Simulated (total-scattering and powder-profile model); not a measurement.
# How far must one measure? G(r) of K₂CuF₄ and the range of Q

K₂CuF₄ in the tetragonal space group I4/mcm; a = 5.801 Å and c = 25.288 Å (computed by DFT). G(r) was computed from the structure for X-rays, with the data cut at Q = 8 and 20 Å⁻¹.

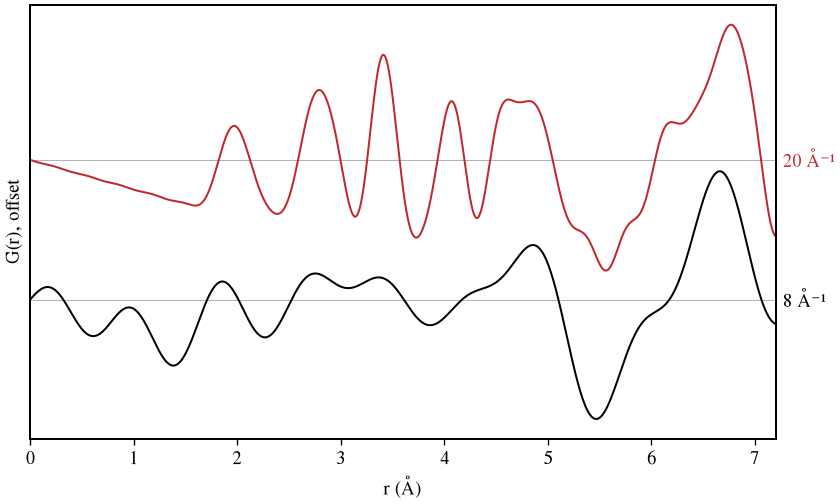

Two distances can be told apart only if they differ by about π/Q_max, which is 0.39 Å at 8 Å⁻¹ and 0.16 Å at 20 Å⁻¹. Thermal motion sets another limit: the pairs at the first distance alone give a peak about 0.28 Å wide, however far the data go. The cut also leaves ripples around every peak, with a period of about 2π/Q_max, 0.79 Å in the lowest curve. They are no distances, though they look like small peaks. Whether K₂CuF₄ takes this structure at room conditions isn't tested here.
